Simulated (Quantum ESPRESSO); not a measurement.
# The B K absorption edge of Be₂B with and without a core hole

Be₂B (space group Fm3̄m, No. 225), with a = 4.670 Å. The absorbing B atom has eight Be at 2.02 Å as nearest neighbours. The B K edge was computed with LDA in Quantum ESPRESSO's XSpectra, from dipole transitions into the empty bands. The lines are broadened by a Lorentzian of 0.4 eV half width that widens to 1.75 eV at 25 eV.

Both curves are for the same site and scaled to the same mean over the first 17 eV, so a change of the whole doesn't show. Each counts energy from its own Fermi level.

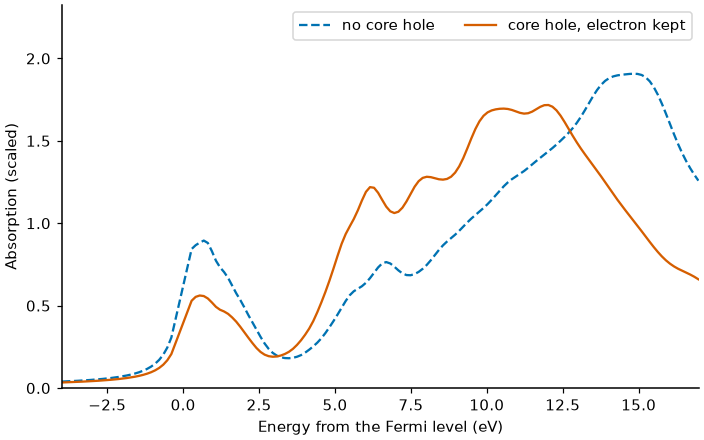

Point by point the curves differ by up to 51 % of the greatest height. With holes 6.6 Å apart the shape may not be converged with the size of the cell.

Run times and hardware (LDA, Be2B, cutoff 57 Ry), all on 4 MPI ranks of Arm Neoverse V1, shared host:

| program | run | atoms | k-mesh | core hole | wall time |
| --- | --- | --- | --- | --- | --- |
| Quantum ESPRESSO's pw.x | SCF | 3 | 10×10×10 | – | 3.3 s |
| Quantum ESPRESSO's xspectra.x | absorption spectrum | 3 | 11×11×11 | – | 42 s |
| Quantum ESPRESSO's pw.x | SCF | 24 | 5×5×5 | XCH | 81 s |
| Quantum ESPRESSO's xspectra.x | absorption spectrum | 24 | 6×6×6 | XCH | 5.4 min |

Each time is that of one step. Some steps read the files of earlier runs, which need not all be listed here.

[This study's Quantum ESPRESSO runs used version 7.5.]
